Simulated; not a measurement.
Run report: C3H5Si (charge +1), geometry relaxation (part 1 of 2)

System: C3H5Si, charge +1.
Method: RKS PBE-D4/def2-SVP.

Figures and captions count atoms from 1; the log counts them from 0 in places.

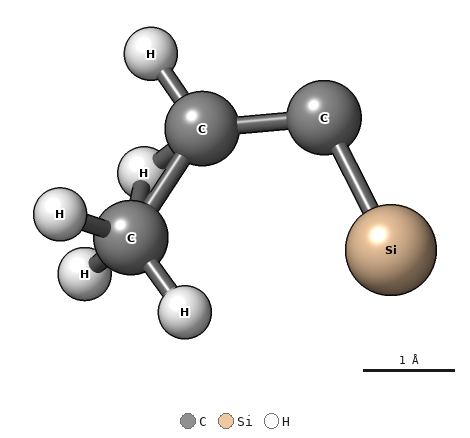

*The input geometry (ball-and-stick view, seen at a tilt).*

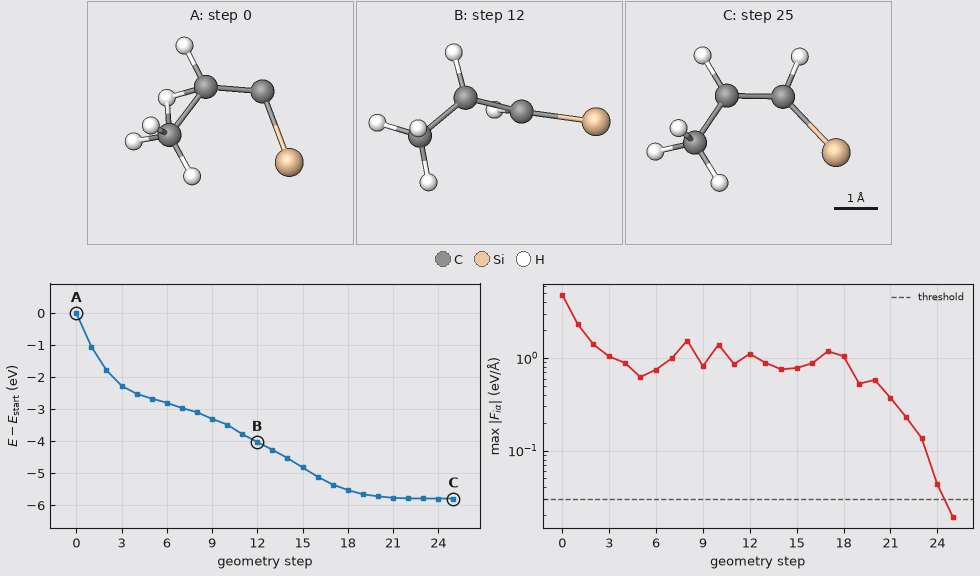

*Frames of the relaxation (ball-and-stick view, seen at a tilt) above the curves, on which the letters mark them (the first geometry is step 0 here and step 1 in the log).*

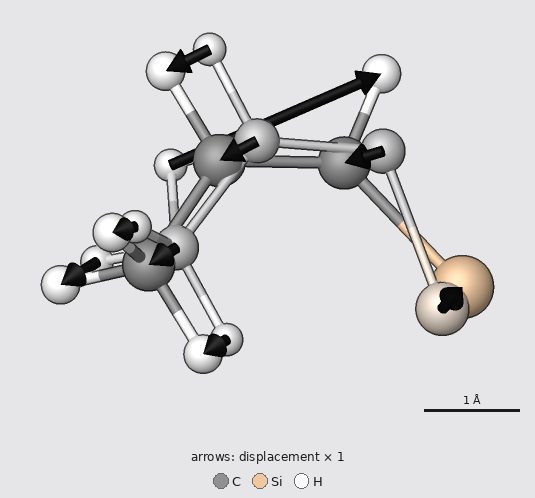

*Start (faint) and end (solid) with the displacements as black arrows, at true length (ball-and-stick view, seen at a tilt). The two geometries are laid on each other by the best rigid fit.*

The largest move after the best rigid fit is that of H5, 2.46 Å. Largest moves by element: H 2.46 Å, Si 0.45 Å, C 0.45 Å. Among the contacts that change: C4–H5 1.273 → 3.524 Å, C1–H5 2.248 → 1.117 Å, C3–H5 1.060 → 2.132 Å, C1–C3 1.360 → 1.384 Å. New bonds form: C1–H5 (2.25 → 1.12 Å). Bonds break: C3–H5 (1.06 → 2.13 Å), C4–H5 (1.27 → 3.52 Å). Among the angles that change: Si2–C1–C3 112.8° → 131.5°, H7–C4–H9 106.7° → 103.6°, C1–C3–C4 124.4° → 127.1°. The energy falls by 5.787 eV in 25 geometry steps. Largest force component: 4.9 eV/Å at the start, 0.019 eV/Å at the end. (Atoms are counted from 1 in the order of the input.)

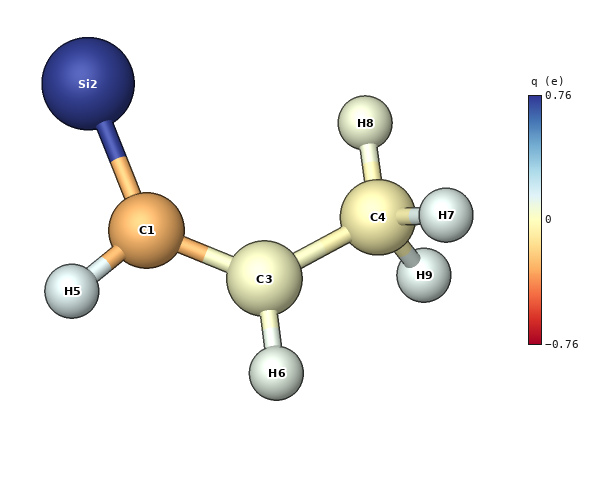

*Mulliken charges, as the colour of each atom (ball-and-stick view, seen at a tilt; atoms are numbered from 1 in the order of the input).*

By element: C −0.27 to +0.02, Si +0.72 and H +0.06 to +0.14 e.

These pictures come from the run below.

### Input file
```yaml
crystal:
  periodic: [false, false, false]
  atoms:
    - {symbol: C, position_ang: [-0.034696, 0.989634, -1.027517]}
    - {symbol: Si, position_ang: [-1.110950, -0.122069, -1.923124]}
    - {symbol: C, position_ang: [0.355617, 0.489752, 0.175924]}
    - {symbol: C, position_ang: [-0.055384, -0.829782, 0.706721]}
    - {symbol: H, position_ang: [-0.085440, 0.370037, 1.132343]}
    - {symbol: H, position_ang: [1.014910, 1.074048, 0.817697]}
    - {symbol: H, position_ang: [0.822745, -1.454293, 0.901088]}
    - {symbol: H, position_ang: [-0.723790, -1.404631, 0.039160]}
    - {symbol: H, position_ang: [-0.576356, -0.711965, 1.662557]}
basis:
  gaussian: {orbitals: def2-SVP}
total_charge: 1
hamiltonian: {xc: pbe, dispersion: d4}
relax: {f_tol: 0.03, max_steps: 250}
```

Launched with:
```bash
dft run in.yaml --threads 2 --pin off --events-out ev --progress --plain --max-ram 4352MiB
```

### The program's output
```
Functional definition: PBE
  name "PBE"
  cite "Perdew, Burke & Ernzerhof, Phys. Rev. Lett. 77, 3865 (1996) doi:10.1103/PhysRevLett.77.3865"
  parent pbe
  parameter kappa = 0.804
  parameter beta = 0.06672455060314922
  exchange = pbe_x(kappa = kappa, mu = beta*pi^2/3)
  correlation = pbe_c(beta = beta)
960 factors; their error is unknown
mean field evaluation 1: about -10982.2464 eV, gradient 1.3e2 eV
mean field evaluation 2: about -10558.7452 eV, gradient 2.8e2 eV
mean field evaluation 4: about -11018.7118 eV, gradient 8.8e1 eV
mean field evaluation 8: about -11041.5297 eV, gradient 7.1e-1 eV
mean field evaluation 16: about -11041.4679 eV, gradient 6.8e-3 eV
mean field -11041.46786755 eV, -405.7664599566 hartree, gradient 8.2e-6 eV, S^2 0.000000; 1 other end points of the search recorded, 0 dependent functions left out
the calculation of the forces begins
reference -11041.46789905 eV, -405.7664611145 hartree; 18, 18 occupied and 67, 67 virtual orbitals, 960 factors
relax step   1: F+E_penalty+E_count = -11041.63646902 eV  Δ(F+E_penalty+E_count) = +0.000e0 eV  max|allowed force component| = 4.858e0 eV/Å  Δτ_max = 0.0000 Å  (50 SCF iters, accepted)
these checks for a lower state are left out or cut short: starts, cluster_reference, orbital_swaps, neighbouring_geometries, increment
960 factors; their error is unknown
mean field evaluation 32: about -11042.5198 eV, gradient 1.1e-2 eV
mean field -11042.51980580 eV, -405.8051179745 hartree, gradient 5.6e-5 eV, S^2 0.000000; 0 other end points of the search recorded, 0 dependent functions left out
[... from here on the field's lines of each further geometry are left out, up to the last ...]
relax step   2: F+E_penalty+E_count = -11042.68293230 eV  Δ(F+E_penalty+E_count) = -1.046e0 eV  max|allowed force component| = 2.313e0 eV/Å  Δτ_max = 0.1964 Å  (33 SCF iters, accepted)
relax step   3: F+E_penalty+E_count = -11043.41827197 eV  Δ(F+E_penalty+E_count) = -7.353e-1 eV  max|allowed force component| = 1.407e0 eV/Å  Δτ_max = 0.1949 Å  (37 SCF iters, accepted)
relax step   4: F+E_penalty+E_count = -11043.90204531 eV  Δ(F+E_penalty+E_count) = -4.838e-1 eV  max|allowed force component| = 1.042e0 eV/Å  Δτ_max = 0.1950 Å  (37 SCF iters, accepted)
relax step   5: F+E_penalty+E_count = -11044.15487909 eV  Δ(F+E_penalty+E_count) = -2.528e-1 eV  max|allowed force component| = 8.916e-1 eV/Å  Δτ_max = 0.1949 Å  (33 SCF iters, accepted)
relax step   6: F+E_penalty+E_count = -11044.30282841 eV  Δ(F+E_penalty+E_count) = -1.479e-1 eV  max|allowed force component| = 6.253e-1 eV/Å  Δτ_max = 0.1998 Å  (38 SCF iters, accepted)
relax step   7: F+E_penalty+E_count = -11044.43248539 eV  Δ(F+E_penalty+E_count) = -1.297e-1 eV  max|allowed force component| = 7.509e-1 eV/Å  Δτ_max = 0.1941 Å  (37 SCF iters, accepted)
relax step   8: F+E_penalty+E_count = -11044.59883739 eV  Δ(F+E_penalty+E_count) = -1.664e-1 eV  max|allowed force component| = 9.910e-1 eV/Å  Δτ_max = 0.1997 Å  (37 SCF iters, accepted)
relax step   9: F+E_penalty+E_count = -11044.72764354 eV  Δ(F+E_penalty+E_count) = -1.288e-1 eV  max|allowed force component| = 1.549e0 eV/Å  Δτ_max = 0.1949 Å  (39 SCF iters, accepted)
relax step  10: F+E_penalty+E_count = -11044.93511715 eV  Δ(F+E_penalty+E_count) = -2.075e-1 eV  max|allowed force component| = 8.199e-1 eV/Å  Δτ_max = 0.1903 Å  (36 SCF iters, accepted)
relax step  11: F+E_penalty+E_count = -11045.11428189 eV  Δ(F+E_penalty+E_count) = -1.792e-1 eV  max|allowed force component| = 1.399e0 eV/Å  Δτ_max = 0.1950 Å  (37 SCF iters, accepted)
relax step  12: F+E_penalty+E_count = -11045.41185625 eV  Δ(F+E_penalty+E_count) = -2.976e-1 eV  max|allowed force component| = 8.607e-1 eV/Å  Δτ_max = 0.1956 Å  (38 SCF iters, accepted)
relax step  13: F+E_penalty+E_count = -11045.65890882 eV  Δ(F+E_penalty+E_count) = -2.471e-1 eV  max|allowed force component| = 1.114e0 eV/Å  Δτ_max = 0.1952 Å  (38 SCF iters, accepted)
relax step  14: F+E_penalty+E_count = -11045.90047122 eV  Δ(F+E_penalty+E_count) = -2.416e-1 eV  max|allowed force component| = 8.911e-1 eV/Å  Δτ_max = 0.1949 Å  (31 SCF iters, accepted)
relax step  15: F+E_penalty+E_count = -11046.15950167 eV  Δ(F+E_penalty+E_count) = -2.590e-1 eV  max|allowed force component| = 7.573e-1 eV/Å  Δτ_max = 0.1953 Å  (37 SCF iters, accepted)
relax step  16: F+E_penalty+E_count = -11046.45208628 eV  Δ(F+E_penalty+E_count) = -2.926e-1 eV  max|allowed force component| = 7.817e-1 eV/Å  Δτ_max = 0.1953 Å  (30 SCF iters, accepted)
relax step  17: F+E_penalty+E_count = -11046.74244754 eV  Δ(F+E_penalty+E_count) = -2.904e-1 eV  max|allowed force component| = 8.805e-1 eV/Å  Δτ_max = 0.1950 Å  (30 SCF iters, accepted)
relax step  18: F+E_penalty+E_count = -11046.98629365 eV  Δ(F+E_penalty+E_count) = -2.438e-1 eV  max|allowed force component| = 1.187e0 eV/Å  Δτ_max = 0.1998 Å  (37 SCF iters, accepted)
relax step  19: F+E_penalty+E_count = -11047.15656303 eV  Δ(F+E_penalty+E_count) = -1.703e-1 eV  max|allowed force component| = 1.049e0 eV/Å  Δτ_max = 0.1998 Å  (30 SCF iters, accepted)
relax step  20: F+E_penalty+E_count = -11047.29102470 eV  Δ(F+E_penalty+E_count) = -1.345e-1 eV  max|allowed force component| = 5.290e-1 eV/Å  Δτ_max = 0.1983 Å  (36 SCF iters, accepted)
relax step  21: F+E_penalty+E_count = -11047.35330703 eV  Δ(F+E_penalty+E_count) = -6.228e-2 eV  max|allowed force component| = 5.812e-1 eV/Å  Δτ_max = 0.1950 Å  (38 SCF iters, accepted)
relax step  22: F+E_penalty+E_count = -11047.40117767 eV  Δ(F+E_penalty+E_count) = -4.787e-2 eV  max|allowed force component| = 3.723e-1 eV/Å  Δτ_max = 0.1941 Å  (36 SCF iters, accepted)
relax step  23: F+E_penalty+E_count = -11047.41951970 eV  Δ(F+E_penalty+E_count) = -1.834e-2 eV  max|allowed force component| = 2.304e-1 eV/Å  Δτ_max = 0.1518 Å  (31 SCF iters, accepted)
relax step  24: F+E_penalty+E_count = -11047.42157253 eV  Δ(F+E_penalty+E_count) = -2.053e-3 eV  max|allowed force component| = 1.363e-1 eV/Å  Δτ_max = 0.0498 Å  (31 SCF iters, accepted)
relax step  25: F+E_penalty+E_count = -11047.42360415 eV  Δ(F+E_penalty+E_count) = -2.032e-3 eV  max|allowed force component| = 4.314e-2 eV/Å  Δτ_max = 0.0393 Å  (32 SCF iters, accepted)
the calculation of the forces begins
reference -11047.26233494 eV, -405.9794027056 hartree; 18, 18 occupied and 67, 67 virtual orbitals, 960 factors
relax step  26: F+E_penalty+E_count = -11047.42373364 eV  Δ(F+E_penalty+E_count) = -1.295e-4 eV  max|allowed force component| = 1.911e-2 eV/Å  Δτ_max = 0.0122 Å  (32 SCF iters, accepted)
960 factors; their error is unknown
mean field evaluation 224: about -11044.2463 eV, gradient 3.3e1 eV
mean field -11047.26229980 eV, -405.9794014142 hartree, gradient 1.4e-5 eV, S^2 0.000000; 1 other end points of the search recorded, 0 dependent functions left out
the calculation of the forces begins
reference -11047.26233494 eV, -405.9794027056 hartree; 18, 18 occupied and 67, 67 virtual orbitals, 960 factors
Total energy: -11047.42376878 eV, -405.9853352898 hartree
Atom 0 at    -0.427694     0.827566    -0.609715 Å, force     0.000644    -0.000799     0.000147 eV/Å
Atom 1 at    -1.452900     0.087514    -1.894006 Å, force    -0.000788    -0.003765    -0.002464 eV/Å
Atom 2 at     0.196468     0.277040     0.495492 Å, force     0.019002     0.013903     0.006570 eV/Å
Atom 3 at     0.183289    -1.138062     0.910376 Å, force    -0.019111     0.012751     0.010275 eV/Å
Atom 4 at    -0.296346     1.926784    -0.761336 Å, force    -0.004543    -0.000900     0.002969 eV/Å
Atom 5 at     0.774103     0.959812     1.149268 Å, force     0.002436    -0.002406    -0.002894 eV/Å
Atom 6 at     1.230106    -1.513373     0.984461 Å, force     0.003170    -0.000773    -0.008481 eV/Å
Atom 7 at    -0.403421    -1.811738     0.254923 Å, force     0.004065    -0.014235     0.001652 eV/Å
Atom 8 at    -0.196950    -1.214813     1.955385 Å, force    -0.004873    -0.003775    -0.007775 eV/Å
Dipole moment:    -0.107630     0.050445    -0.175956 e Å
```

### Trajectory as extended XYZ (Å, eV, eV/Å), 24 of the 26 frames kept, from step=1 to step=26
```
9
Properties=species:S:1:pos:R:3:forces:R:3 step=1 energy=-11041.63647
C    -0.0347    0.9896   -1.0275   -0.5119  -0.7040   0.0246
Si   -1.1110   -0.1221   -1.9231   -0.5320   0.6779  -1.8205
C     0.3556    0.4898    0.1759    2.1809   2.9852  -4.8575
C    -0.0554   -0.8298    0.7067   -0.0374  -3.9813   0.7598
H    -0.0854    0.3700    1.1323   -2.3825   1.2914   3.3784
H     1.0149    1.0740    0.8177    1.5425   0.6486   0.5242
H     0.8227   -1.4543    0.9011    0.5985  -0.1825   0.4397
H    -0.7238   -1.4046    0.0392   -0.2184   0.3410   0.1775
H    -0.5764   -0.7120    1.6626   -0.6398  -1.0762   1.3738
9
Properties=species:S:1:pos:R:3:forces:R:3 step=2 energy=-11042.68293
C    -0.0574    0.9677   -1.0578   -0.8040  -1.2493   0.3716
Si   -1.1425   -0.0337   -2.0956   -0.0573   0.7964  -1.1168
C     0.3492    0.5072    0.1610    1.7660   2.2171  -1.6959
C    -0.0471   -0.8579    0.7602   -0.1458  -2.3133   0.6326
H    -0.1386    0.4066    1.1705   -1.5669   0.6753   1.1688
H     1.0857    1.0836    0.7806    0.7029   0.0261  -0.2608
H     0.8603   -1.4587    0.9470    0.3474   0.0808   0.2477
H    -0.7191   -1.4141    0.0802   -0.1425   0.3052   0.1249
H    -0.5839   -0.8000    1.7387   -0.0998  -0.5384   0.5279
9
Properties=species:S:1:pos:R:3:forces:R:3 step=3 energy=-11043.41827
C    -0.1050    0.9066   -1.0511   -1.1123  -1.2675  -0.0717
Si   -1.1607    0.0521   -2.2697    0.4480   0.9516  -0.2660
C     0.3585    0.5343    0.1698    1.3304   1.4071   0.3379
C    -0.0393   -0.8910    0.8136   -0.2420  -0.9704   0.6590
H    -0.2295    0.4423    1.1960   -0.8135   0.1219  -0.3904
H     1.1790    1.0829    0.7302    0.0857  -0.3224  -0.6222
H     0.9043   -1.4504    0.9834    0.0990   0.1608   0.0820
H    -0.7231   -1.4000    0.1084    0.0440   0.1841   0.1520
H    -0.5775   -0.8761    1.8043    0.1606  -0.2653   0.1194
9
Properties=species:S:1:pos:R:3:forces:R:3 step=4 energy=-11043.90205
C    -0.1711    0.8345   -1.0249   -0.8934  -1.0415  -0.3685
Si   -1.1551    0.1682   -2.4263    0.7508   0.9190   0.5859
C     0.3744    0.5592    0.1896    0.3175   0.6336   0.4373
C    -0.0368   -0.9223    0.8776   -0.1590  -0.2669   0.5850
H    -0.3428    0.4611    1.1684   -0.0754  -0.0365  -0.8397
H     1.2686    1.0643    0.6570   -0.2429  -0.3284  -0.4482
H     0.9428   -1.4291    1.0181   -0.0411   0.1382  -0.0173
H    -0.7160   -1.3964    0.1490    0.1108   0.0153   0.1054
H    -0.5574   -0.9388    1.8764    0.2327  -0.0327  -0.0399
9
Properties=species:S:1:pos:R:3:forces:R:3 step=5 energy=-11044.15488
C    -0.2189    0.7815   -1.0127   -0.7425  -0.6856  -0.8226
Si   -1.1237    0.3261   -2.5361    0.6991   0.6541   0.8916
C     0.3640    0.5497    0.1838   -0.0747   0.1325   0.3526
C    -0.0364   -0.9470    0.9419    0.0330  -0.0323   0.2895
H    -0.4220    0.4598    1.0960    0.1459  -0.0584  -0.5320
H     1.2882    1.0241    0.5910   -0.1525  -0.1309  -0.1582
H     0.9728   -1.3992    1.0514   -0.0725   0.0959  -0.0413
H    -0.7014   -1.4387    0.2158    0.0320  -0.0772   0.0590
H    -0.5160   -0.9556    1.9537    0.1323   0.1017  -0.0387
```

The run behind this (9 atoms in its input) took 31 s of wall time on 2 threads of Arm Neoverse V2. The host was shared with other jobs. The program was a development build.
